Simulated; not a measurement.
**Single-point calculation of H2SeSO2**

System: H2SeSO2, SMILES O=S=O.[SeH2].
Method: RHF-CCSD(T), frozen core/def2-TZVPPD.

The geometry: rigid move from PBE0-D4/def2-TZVP.

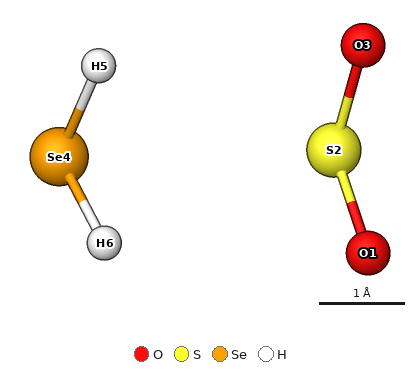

Fig. 1: The input geometry (ball-and-stick view, seen at a tilt; atoms are numbered from 1 in the order of the input). Bond lengths as drawn: H–Se 1.47 Å and O–S 1.43 Å.

**Results in brief**

| quantity | value |
| --- | --- |
| outcome | converged |
| total energy | −80254.8957 eV |
| mean-field energy | −80227.6183 eV |
| CCSD correlation | −26.0651 eV |
| (T) correction | −1.2123 eV |
| T1 diagnostic | 0.016 |
| SCF solution under orbital rotations | stable |
| hardware | 4 threads of AMD EPYC, 31 GiB of memory available, shared host |
| wall time | 2.7 min (CPU time 10 min) |
| peak memory | 3.5 GiB |

**Input file**
```yaml
crystal:
  periodic: [false, false, false]
  atoms:
    - {symbol: O, position_ang: [-0.016379, -1.224158, -1.693912]}
    - {symbol: S, position_ang: [-0.241970, 0.190455, -1.615341]}
    - {symbol: O, position_ang: [0.903419, 1.052393, -1.557387]}
    - {symbol: Se, position_ang: [-0.873633, 0.241665, 1.778925]}
    - {symbol: H, position_ang: [0.462112, 0.845216, 1.848583]}
    - {symbol: H, position_ang: [-0.298368, -1.107344, 1.728162]}
basis:
  gaussian: {orbitals: "def2-TZVPPD.json"}
correlation: {method: ccsd_t}
```

Command:
```bash
dft run in.yaml --threads 4 --pin off --events-out ev --progress --plain --max-ram 9574MiB
```

**What the program printed**
```
Functional definition: HF
  name "HF"
  cite "Fock, Z. Phys. 61, 126 (1930) doi:10.1007/BF01340294"
  parent pbe
  exchange = exact_x
  correlation = 0
1336 factors; integrals over basis functions are off by at most 1.2e-3 eV
mean field evaluation 1: about -80222.8198 eV, gradient 4.8e1 eV
mean field evaluation 2: about -80223.0812 eV, gradient 4.8e1 eV
mean field evaluation 4: about -80227.5362 eV, gradient 3.6e0 eV
mean field evaluation 8: about -80227.6177 eV, gradient 2.8e-1 eV
mean field evaluation 16: about -80227.6183 eV, gradient 2.0e-6 eV
mean field -80227.61829168 eV, -2948.3105919865 hartree, gradient 2.0e-6 eV, S^2 0.000000; 0 other end points of the search recorded, 0 dependent functions left out
16 core orbitals not correlated: weight in the atoms' cores, before any rotation towards them, 1.000 or more for the frozen orbitals, at most 0.000 for the correlated occupied ones
reference -80227.61829168 eV, -2948.3105919865 hartree; 18, 18 occupied and 188, 188 virtual orbitals, 1336 factors
second order -25.90728999 eV of doubles, -0.00000000 eV of singles
cycle   1  -25.05766747 eV  change    8.5e-1 eV  update   1.5e-1
cycle   2  -25.88089423 eV  change   -8.2e-1 eV  update   5.7e-2
cycle   3  -26.09589411 eV  change   -2.1e-1 eV  update   2.5e-2
cycle   4  -26.06527577 eV  change    3.1e-2 eV  update   6.8e-3
cycle   5  -26.06433954 eV  change    9.4e-4 eV  update   3.1e-3
cycle   6  -26.06583779 eV  change   -1.5e-3 eV  update   9.7e-4
cycle   7  -26.06511083 eV  change    7.3e-4 eV  update   4.7e-4
cycle   8  -26.06497298 eV  change    1.4e-4 eV  update   1.4e-4
cycle   9  -26.06506916 eV  change   -9.6e-5 eV  update   7.8e-5
cycle  10  -26.06507404 eV  change   -4.9e-6 eV  update   3.6e-5
```

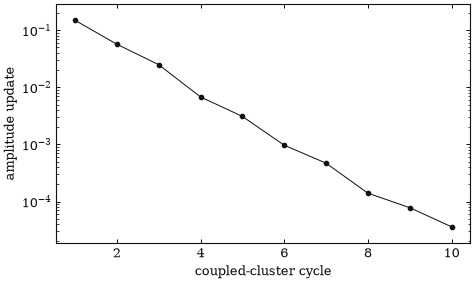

Fig. 2: Convergence of the coupled-cluster equations: amplitude update against the coupled-cluster cycle. The residual falls at every step.

```
perturbative correction -1.21231444 eV, -0.0445517340 hartree
Total energy: -80254.89568017 eV, -2949.3130175240 hartree
```
